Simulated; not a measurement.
# MgO (Fm-3m): Cd_Mg, q = 0

One charge state (0) of a substitutional impurity in MgO (Fm-3m), run in a cell of 54 host atoms with 1 Mg taken out and 1 Cd put in.

Program: an electronic-structure code. Level of theory: plane-wave PAW DFT, r2SCAN; relaxation and single points of a defect supercell. Results are calculated unless marked as measured.

## Step 1: Starting point

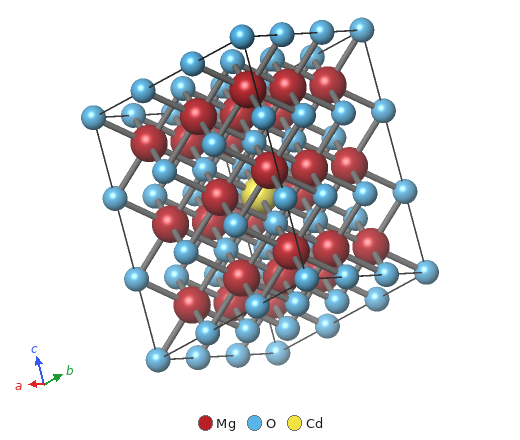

The cell as given, slightly off an axis (magnesium red, oxygen blue, cadmium yellow). Bonds to atoms that aren't drawn are left out. Some periodic images of atoms are drawn too.

The cell holds 54 atoms: 26 Mg, 27 O and 1 Cd. Cell: a = 8.925 Å, b = 8.925 Å, c = 8.925 Å, α = 60.0°, β = 60.0°, γ = 60.0°. It derives from MgO (space group Fm-3m). Nearest the centre at fractional (0.667, 0.667, 0.333): Cd51 at 0.00 Å, O28 at 2.10 Å, O44 at 2.10 Å, O32 at 2.10 Å, O34 at 2.10 Å, O46 at 2.10 Å, O50 at 2.10 Å, Mg9 at 2.98 Å.

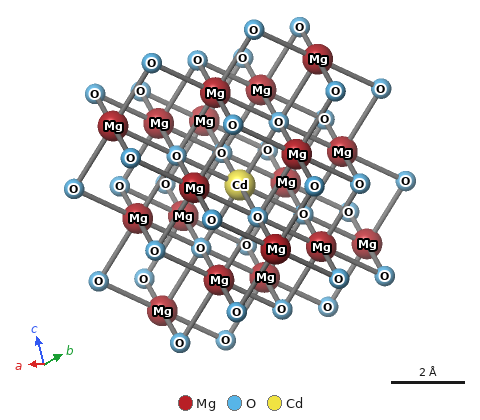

The atoms within 5 Å of the centre.

Known beforehand: the electronic dielectric constant, 3.24, and the static one, 10.37, from a response run on this crystal (DFPT, PBEsol) at that run's own cell.

The cell's shortest repeat is 8.9 Å.

## Step 2: Geometry, r2SCAN

Each atom starts 0.05 Å or so off its site in a random direction: a symmetric start keeps its symmetry, and would miss off-centre moves and Jahn–Teller distortions. Forces are taken at one point at (¼, ¼, ¼).

Contents of q0.relax/input.yaml:

```yaml
crystal:
  lattice:
    - [0.0, 6.31124291, 6.31124291]
    - [6.31124291, 0.0, 6.31124291]
    - [6.31124291, 6.31124291, 0.0]
  atoms:
    - { symbol: Mg, position: [0.0, 0.0, 0.0] }
    - { symbol: O, position: [0.16666667, 0.16666667, 0.16666667] }
    - { symbol: Mg, position: [0.0, 0.0, 0.33333333] }
    - { symbol: O, position: [0.16666667, 0.16666667, 0.5] }
    - { symbol: Mg, position: [0.0, 0.0, 0.66666667] }
    - { symbol: O, position: [0.16666667, 0.16666667, 0.83333333] }
    - { symbol: Mg, position: [0.0, 0.33333333, 0.0] }
    - { symbol: O, position: [0.16666667, 0.5, 0.16666667] }
    - { symbol: Mg, position: [0.0, 0.33333333, 0.33333333] }
    - { symbol: O, position: [0.16666667, 0.5, 0.5] }
    - { symbol: Mg, position: [0.0, 0.33333333, 0.66666667] }
    - { symbol: O, position: [0.16666667, 0.5, 0.83333333] }
    - { symbol: Mg, position: [0.0, 0.66666667, 0.0] }
    - { symbol: O, position: [0.16666667, 0.83333333, 0.16666667] }
    - { symbol: Mg, position: [0.0, 0.66666667, 0.33333333] }
    - { symbol: O, position: [0.16666667, 0.83333333, 0.5] }
    - { symbol: Mg, position: [0.0, 0.66666667, 0.66666667] }
    - { symbol: O, position: [0.16666667, 0.83333333, 0.83333333] }
    - { symbol: Mg, position: [0.33333333, 0.0, 0.0] }
    - { symbol: O, position: [0.5, 0.16666667, 0.16666667] }
    - { symbol: Mg, position: [0.33333333, 0.0, 0.33333333] }
    - { symbol: O, position: [0.5, 0.16666667, 0.5] }
    - { symbol: Mg, position: [0.33333333, 0.0, 0.66666667] }
    - { symbol: O, position: [0.5, 0.16666667, 0.83333333] }
    - { symbol: Mg, position: [0.33333333, 0.33333333, 0.0] }
    - { symbol: O, position: [0.5, 0.5, 0.16666667] }
    - { symbol: Mg, position: [0.33333333, 0.33333333, 0.33333333] }
    - { symbol: O, position: [0.5, 0.5, 0.5] }
    - { symbol: Mg, position: [0.33333333, 0.33333333, 0.66666667] }
    - { symbol: O, position: [0.5, 0.5, 0.83333333] }
    - { symbol: Mg, position: [0.33333333, 0.66666667, 0.0] }
    - { symbol: O, position: [0.5, 0.83333333, 0.16666667] }
    - { symbol: Mg, position: [0.33333333, 0.66666667, 0.33333333] }
    - { symbol: O, position: [0.5, 0.83333333, 0.5] }
    - { symbol: Mg, position: [0.33333333, 0.66666667, 0.66666667] }
    - { symbol: O, position: [0.5, 0.83333333, 0.83333333] }
    - { symbol: Mg, position: [0.66666667, 0.0, 0.0] }
    - { symbol: O, position: [0.83333333, 0.16666667, 0.16666667] }
    - { symbol: Mg, position: [0.66666667, 0.0, 0.33333333] }
    - { symbol: O, position: [0.83333333, 0.16666667, 0.5] }
    - { symbol: Mg, position: [0.66666667, 0.0, 0.66666667] }
    - { symbol: O, position: [0.83333333, 0.16666667, 0.83333333] }
    - { symbol: Mg, position: [0.66666667, 0.33333333, 0.0] }
    - { symbol: O, position: [0.83333333, 0.5, 0.16666667] }
    - { symbol: Mg, position: [0.66666667, 0.33333333, 0.33333333] }
    - { symbol: O, position: [0.83333333, 0.5, 0.5] }
    - { symbol: Mg, position: [0.66666667, 0.33333333, 0.66666667] }
    - { symbol: O, position: [0.83333333, 0.5, 0.83333333] }
    - { symbol: Mg, position: [0.66666667, 0.66666667, 0.0] }
    - { symbol: O, position: [0.83333333, 0.83333333, 0.16666667] }
    - { symbol: Cd, position: [0.66666667, 0.66666667, 0.33333333] }
    - { symbol: O, position: [0.83333333, 0.83333333, 0.5] }
    - { symbol: Mg, position: [0.66666667, 0.66666667, 0.66666667] }
    - { symbol: O, position: [0.83333333, 0.83333333, 0.83333333] }
  host:
    repeats: [3, 3, 3]
    atoms:
      - { symbol: Mg, position: [0.0, 0.0, 0.0] }
      - { symbol: O, position: [0.5, 0.5, 0.5] }
basis:
  ecutwfc: 500
  xc_grid: 2
hamiltonian:
  xc: r2scan
  pseudopotentials: { kind: paw, paw: { folder: soft_1 } }
kpoints:
  mp_grid: { grid: [1, 1, 1], shift: [0.25, 0.25, 0.25] }
scf:
  occupations: { method: fixed }
  max_iter: 60
output:
  forces: true
  charged_corrections:
    epsilon: 3.24
    static_epsilon: 10.37
    defect_position: [0.666667, 0.666667, 0.333333]
relax:
  f_tol: 0.02
  max_steps: 80
  random_displacement: { amplitude: 0.05, seed: 9992 }
checkpoint:
  write: "../q0.relax.run"
  compress: false
  write_wavefunctions: true
  write_every: 100000
```

On the command line:

```sh
$ dft run input.yaml --threads 4 --pin off --max-ram 7536MiB --backend cpu --events-out ev --progress --plain --runs-dir out
```

Numbers of over 12 decimals in the logs are rounded to 6 here.

What it wrote:

```text
[... repeated set-up lines and file paths are left out, and long positions are rounded to six places ...]
Engine: dft, aarch64-unknown-linux-gnu
Pseudopotentials: kind: paw
Pseudopotential: Mg, paw, valence charge 10, recommended cutoff 500 eV (meta_gga), soft_1/Mg.paw
Pseudopotential: O, paw, valence charge 6, recommended cutoff 500 eV (meta_gga), soft_1/O.paw
Pseudopotential: Cd, paw, valence charge 20, recommended cutoff 500 eV (meta_gga), soft_1/Cd.paw
Functional definition: r2SCAN
  parameter k0 = 0.174
  parameter k1 = 0.065
  parameter a1 = 4.9479
  exchange = r2scan_x(k0 = k0, k1 = k1, a1 = a1)
  correlation = r2scan_c
Crystal: 54 atoms, lattice volume = 502.776 Å³
Basis set: ecut = 500 eV, 12675 PW (Γ), exchange–correlation on 144×144×144 points (8 copies of the dense FFT grid, shifted against one another)
Bands: 275, of which v1, the nominal top of the filled ones, is band 221 counted from 1 (220 counted from 0)
Symmetry: 1 space group operations
k-points: 1
Non-local potential: Mg, projectors of the file, l = 0: 3, l = 1: 2, l = 2: 1
Non-local potential: O, projectors of the file, l = 0: 2, l = 1: 2, l = 2: 1
Non-local potential: Cd, projectors of the file, l = 0: 3, l = 1: 2, l = 2: 2, l = 3: 1
PAW form: soft (Blöchl's): semilocal exchange-correlation on the pseudo side does not see the compensation charge
PAW frozen core: Mg, regenerated for the run's functional (the file was generated under x = pbe(κ = 0.804, μ = 0.219515), c = pbe(β = 0.066725))
PAW frozen core: O, regenerated for the run's functional (the file was generated under x = pbe(κ = 0.804, μ = 0.219515), c = pbe(β = 0.066725))
PAW frozen core: Cd, regenerated for the run's functional (the file was generated under x = pbe(κ = 0.804, μ = 0.219515), c = pbe(β = 0.066725))
PAW one-centre angular grid: Mg, 302 points (default); XC on 224 Gauss nodes
PAW one-centre angular grid: O, 302 points (default); XC on 160 Gauss nodes
PAW one-centre angular grid: Cd, 590 points (default); XC on 160 Gauss nodes
Initial density: superposition of atomic densities (chi_scale 0.1, normalization cell, long waves kept (reshape's long-wave potential 0.14 eV rms))
Initial wavefunctions: pseudopotential atomic-orbital guess
Functional: x = r2scan, c = r2scan; τ floored in thin density (d = 2e-4 eV/Å³)
SCF iter   1: F=—  HF=-73778.905703 eV  |F-HF|=—  |Δ(HF+E_count)|=         —  Δρ=8.16e-2  dr2=1.90e1  dr2_τ=1.93e0  ethr=3.10e-3  ⟨swp⟩=4.0  Hψ=793  notcnv=0  defer=52
preconditioner: auto → Resta (q_TF=auto, 2.670 Å⁻¹)  ε∞=3.1  [insulator: Δε(μ)=4.933 eV  Ē_g=17.102 eV  n_scr=168 (ndim 8)  ℏωp=24.9 eV  f_vac=0.000  ε∞_Penn≈3.1]
SCF iter   2: F=—  HF=-73785.280167 eV  |F-HF|=—  |Δ(HF+E_count)|=    6.37e0  Δρ=4.02e-2  dr2=5.08e0  dr2_τ=2.96e-1  ethr=3.10e-3  ⟨swp⟩=2.0  Hψ=524  notcnv=0  defer=46
SCF iter   3: F=—  HF=-73788.821648 eV  |F-HF|=—  |Δ(HF+E_count)|=    3.54e0  Δρ=1.06e-2  dr2=3.13e-1  dr2_τ=3.83e-2  ethr=1.15e-3  ⟨swp⟩=2.0  Hψ=412  notcnv=0  defer=52
SCF iter   4: F=—  HF=-73789.072466 eV  |F-HF|=—  |Δ(HF+E_count)|=   2.51e-1  Δρ=2.72e-3  dr2=3.12e-2  dr2_τ=3.65e-3  ethr=7.08e-5  ⟨swp⟩=2.0  Hψ=518  notcnv=0  defer=52
SCF iter   5: F=—  HF=-73789.073743 eV  |F-HF|=—  |Δ(HF+E_count)|=   1.28e-3  Δρ=7.97e-4  dr2=1.61e-3  dr2_τ=1.93e-4  ethr=7.06e-6  ⟨swp⟩=2.0  Hψ=453  notcnv=0  defer=52
SCF iter   6: F=—  HF=-73789.076507 eV  |F-HF|=—  |Δ(HF+E_count)|=   2.76e-3  Δρ=2.51e-4  dr2=1.96e-4  dr2_τ=2.21e-5  ethr=3.63e-7  ⟨swp⟩=2.0  Hψ=453  notcnv=0  defer=52
SCF iter   7: F=-73789.076550 eV  HF=-73789.076545 eV  |F-HF|=4.59e-6  |Δ(HF+E_count)|=   3.85e-5  Δρ=5.10e-5  dr2=6.92e-6  dr2_τ=9.98e-7  ethr=2.26e-9  ⟨swp⟩=3.0  Hψ=845  notcnv=0
SCF 1 converged in 7 iterations: F = -73789.076550 eV  dr2 = 6.92e-6
  greatest PAW one-centre occupation: 1.002 electrons in one spin orbital (limit 2), on the Cd atom at site 50 (counted from 0), in its partial waves of l = 1
relax step   1: F+E_penalty+E_count = -73789.07654964 eV  Δ(F+E_penalty+E_count) = +0.000e0 eV  max|allowed force component| = 4.218e0 eV/Å  Δτ_max = 0.0000 Å  (7 SCF iters, dr2 threshold 1.00e-5 eV, accepted)
[... the SCF cycles and remarks between the steps are left out from here to the last step ...]
relax step   2: F+E_penalty+E_count = -73790.74901361 eV  Δ(F+E_penalty+E_count) = -1.672e0 eV  max|allowed force component| = 1.042e0 eV/Å  Δτ_max = 0.1272 Å  (6 SCF iters, dr2 threshold 1.00e-4 eV, accepted)
relax step   3: F+E_penalty+E_count = -73791.08012698 eV  Δ(F+E_penalty+E_count) = -3.311e-1 eV  max|allowed force component| = 5.141e-2 eV/Å  Δτ_max = 0.0512 Å  (6 SCF iters, dr2 threshold 6.79e-5 eV, accepted)
relax step   4: F+E_penalty+E_count = -73791.08012853 eV  Δ(F+E_penalty+E_count) = -1.552e-6 eV  max|allowed force component| = 5.170e-2 eV/Å  Δτ_max = 0.0000 Å  (4 SCF iters, accepted)
relax step   5: F+E_penalty+E_count = -73791.08031854 eV  Δ(F+E_penalty+E_count) = -1.900e-4 eV  max|allowed force component| = 6.605e-2 eV/Å  Δτ_max = 0.0107 Å  (6 SCF iters, accepted)
relax step   6: F+E_penalty+E_count = -73791.08139407 eV  Δ(F+E_penalty+E_count) = -1.076e-3 eV  max|allowed force component| = 7.693e-3 eV/Å  Δτ_max = 0.0074 Å  (4 SCF iters, dr2 threshold 4.36e-6 eV, accepted)
iter 1 solved again at ethr=2.40e-10 eV; its pass at ethr=3.10e-3 eV (dr2=1.06e-6 eV) is discarded
SCF iter   1: F=—  HF=-73791.081394 eV  |F-HF|=—  |Δ(HF+E_count)|=         —  Δρ=2.05e-5  dr2=1.06e-6  dr2_τ=1.49e-7  ethr=2.40e-10  ⟨swp⟩=1.0  Hψ=675  notcnv=0  defer=45
SCF iter   2: F=—  HF=-73791.081394 eV  |F-HF|=—  |Δ(HF+E_count)|=   5.41e-7  Δρ=1.13e-5  dr2=3.22e-7  dr2_τ=2.74e-8  ethr=2.40e-10  ⟨swp⟩=2.0  Hψ=316  notcnv=0  defer=45
SCF iter   3: F=-73791.081394 eV  HF=-73791.081394 eV  |F-HF|=3.64e-9  |Δ(HF+E_count)|=   1.60e-7  Δρ=2.23e-6  dr2=1.74e-8  dr2_τ=2.27e-9  ethr=2.26e-11  ⟨swp⟩=4.0  Hψ=831  notcnv=0
SCF 7 converged in 3 iterations: F = -73791.081394 eV  dr2 = 1.74e-8
relax step   7: F+E_penalty+E_count = -73791.08139430 eV  Δ(F+E_penalty+E_count) = -2.300e-7 eV  max|allowed force component| = 7.841e-3 eV/Å  Δτ_max = 0.0000 Å  (3 SCF iters, accepted)
NSCF: frozen V_eff on 1 k-points
the band table was solved once a step of the walk had ended and its energy, with any forces and stress, was formed, with the checks that follow a solve (1133 applications of the Hamiltonian). They found nothing against the state; [...]
iter 1 solved again at ethr=3.95e-12 eV; its pass at ethr=3.10e-3 eV (dr2=1.75e-8 eV) is discarded
SCF iter   1: F=—  HF=-73791.081394 eV  |F-HF|=—  |Δ(HF+E_count)|=         —  Δρ=2.23e-6  dr2=1.74e-8  dr2_τ=2.27e-9  ethr=3.95e-12  ⟨swp⟩=1.0  Hψ=766  notcnv=0
SCF iter   2: F=-73791.081394 eV  HF=-73791.081394 eV  |F-HF|=1.44e-9  |Δ(HF+E_count)|=  2.91e-10  Δρ=8.78e-7  dr2=3.30e-9  dr2_τ=3.88e-10  ethr=3.94e-12  ⟨swp⟩=3.0  Hψ=607  notcnv=0
SCF 8 converged in 2 iterations: F = -73791.081394 eV  dr2 = 3.30e-9
NSCF: frozen V_eff on 1 k-points
the band table was solved once a step of the walk had ended and its energy, with any forces and stress, was formed, with the checks that follow a solve (799 applications of the Hamiltonian). They found nothing against the state; [...]
SCF converged after 2 iterations
Free energy (F): -73791.081394 eV
Harris-Foulkes:  -73791.081394 eV  (|F-HF|=1.44e-9)
Internal energy: -73791.081394 eV  (E = F + TS)
E sigma→0 (E₀):  -73791.081394 eV
Fermi energy:    8.351630 eV
--- Per-component energies (eV) ---
  E_band       = -8434.393406
  E_kinetic    = 6983.201072
  E_local      = -47169.294461  (includes V_loc(G=0)·N_el)
  E_nonlocal   = 6591.557347
  E_hartree    = 16116.476125
  E_xc         = -2789.956341
  E_vxc        = -4020.387292  (∫ρ·V_xc dr)
  E_paw        = -16489.291650  (= ΣΔE_a)
  E_vpaw       = -3309.321475  (= ΣTr[D̂ρ^β])
  E_aug_tail   = 0.007540  (compensation charges beyond the density's cutoff)
  E_vtau       = 256.891802  (kinetic-family band-sum trace: ∫τ·v_τ [+ j·A + Jᵃ·Aᵃ] dr)
  E_ewald      = -37031.672443
  E_core_change = -2.108585  (= ΣΔE_core)
  E_smearing   = -0.000000  (= −TS)
  E_closure    = 0.000000  (closes the sum)
  Σ components = -73791.081394   (vs F -73791.081394, Δ=0.00e0)
--- Forces (eV/Å), atoms counted from 1 ---
  atom   1  Mg     0.00151588     0.00376218     0.00039400
  atom   2  O     -0.00125176    -0.00061545    -0.00078732
  [... 25 atoms left out ...]
  atom  28  O     -0.00091003    -0.00082575     0.00208895
  [... 3 atoms left out ...]
  atom  32  O     -0.00173000     0.00078334    -0.00239390
  [... 1 atom left out ...]
  atom  34  O     -0.00123309     0.00020158     0.00061896
  atom  35  Mg    -0.00415000    -0.00535138    -0.00315806
  [... 8 atoms left out ...]
  atom  44  O      0.00606282    -0.00053781    -0.00203050
  [... 1 atom left out ...]
  atom  46  O      0.00404410    -0.00172413     0.00316286
  atom  47  Mg    -0.00654825    -0.00269856     0.00071347
  [... 2 atoms left out ...]
  atom  50  O      0.00104667    -0.00023051    -0.00297234
  atom  51  Cd    -0.00686418     0.00436376    -0.00170562
  [... 1 atom left out ...]
  atom  53  Mg    -0.00292399    -0.00049870    -0.00047975
  [... 1 atom left out ...]
  max |Σ_I F_I| component: 2.36e-2 eV/Å
--- Band table (eV) ---
  k-point 0: bands = ["-94.0476", "-66.8649", "-66.8629", "-66.8625", [... 267 left out ...] "21.6233", "21.6569", "21.8224", "21.8480"]
--- Relaxed structure (7 steps of the walk, 7 accepted, 0 SCFs on fresh bases) ---
  F+E_penalty+E_count = -73791.08139430 eV   max|allowed force component| = 7.841e-3 eV/Å
  atoms:
    - { symbol: Mg, position: [0.001357, 0.002034, -0.001598] }
    - { symbol: O, position: [0.166677, 0.167293, 0.166464] }
    [... 25 atoms left out ...]
    - { symbol: O, position: [0.490784, 0.491474, 0.508519] }
    [... 3 atoms left out ...]
    - { symbol: O, position: [0.490815, 0.842674, 0.157299] }
    [... 1 atom left out ...]
    - { symbol: O, position: [0.491283, 0.843125, 0.509023] }
    - { symbol: Mg, position: [0.331100, 0.667307, 0.668753] }
    [... 8 atoms left out ...]
    - { symbol: O, position: [0.842066, 0.491487, 0.157236] }
    [... 1 atom left out ...]
    - { symbol: O, position: [0.842497, 0.491915, 0.508957] }
    - { symbol: Mg, position: [0.666642, 0.331767, 0.668744] }
    [... 2 atoms left out ...]
    - { symbol: O, position: [0.842541, 0.843106, 0.157787] }
    - { symbol: Cd, position: [0.666591, 0.667371, 0.333133] }
    [... 1 atom left out ...]
    - { symbol: Mg, position: [0.666746, 0.667381, 0.668727] }
    [... 1 atom left out ...]
```

Run time: 63 s. Hardware: 4 threads of Arm Neoverse V2, shared host; peak memory 1.5 GiB.

Step by step:

| step | energy less that of the first step (eV) | largest force component (eV/Å) |
| --- | --- | --- |
| 1 | 0.0000 | 4.2182 |
| 2 | -1.6725 | 1.0424 |
| 3 | -2.0036 | 0.0514 |
| 4 | -2.0036 | 0.0517 |
| 5 | -2.0038 | 0.0661 |
| 6 | -2.0048 | 0.0077 |
| 7 | -2.0048 | 0.0078 |

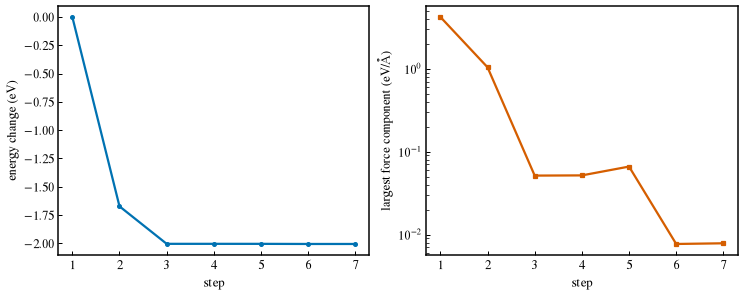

Energy and largest force along the relaxation.

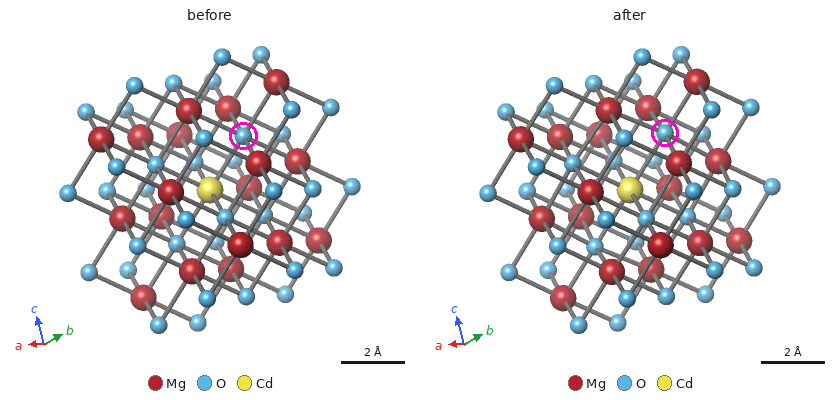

Before and after: the atoms that start within 5 Å of the centre. O34, which moves most, is ringed if it is among them.

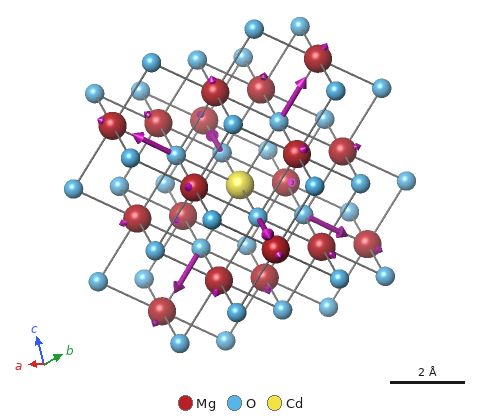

Displacements in the relaxation from the typed sites near the centre, exaggerated, the mean shift taken out; the longest in the cell stands for 0.12 Å.

The atoms that moved most (Å, from the sites as typed, ahead of the random displacement, the mean shift of all atoms taken out):

| atom | dx | dy | dz | length |
| --- | --- | --- | --- | --- |
| O34 | 0.116 | 0.003 | 0.003 | 0.116 |
| O44 | -0.116 | -0.003 | -0.003 | 0.116 |
| O50 | 0.003 | 0.003 | 0.116 | 0.116 |
| O28 | -0.003 | -0.003 | -0.116 | 0.116 |
| O32 | -0.003 | -0.116 | -0.003 | 0.116 |
| O46 | 0.003 | 0.116 | 0.003 | 0.116 |
| Mg53 | 0.015 | 0.015 | 0.001 | 0.021 |
| Mg33 | -0.001 | -0.014 | -0.015 | 0.021 |

The largest force component ends at 0.0078 eV/Å, within the tolerance of 0.02 eV/Å. The energy fell by 2.00 eV, counted from the randomly displaced start.

Neighbours of Cd51 at the end:

| atom | distance (Å) |
| --- | --- |
| O32 | 2.219 |
| O34 | 2.219 |
| O50 | 2.220 |
| O28 | 2.220 |
| O46 | 2.220 |
| O44 | 2.220 |
| Mg21 | 2.995 |
| Mg37 | 2.995 |
| Mg35 | 2.995 |
| Mg39 | 2.995 |
| Mg47 | 2.995 |
| Mg13 | 2.995 |
| Mg33 | 2.996 |
| Mg9 | 2.996 |
| Mg15 | 2.996 |
| Mg49 | 2.996 |

(Part 1 of 2 ends here.)

[Logs are printed without paths, hosts, clocks, repeated set-up lines and the standing remarks that a program may print on its own settings, such as how far it seeks lower states.]

[Hosts, paths, dates, database ids (printed as entryN), source tags and the programs' standing remarks are cut or masked in the printed files.]

[A defect's name tells the site on which it was built; relaxed atoms can leave that site.]

[For some hosts the program warned that the k-mesh of the response run may be too coarse for force constants and the static dielectric constant; such warnings are not shown here.]
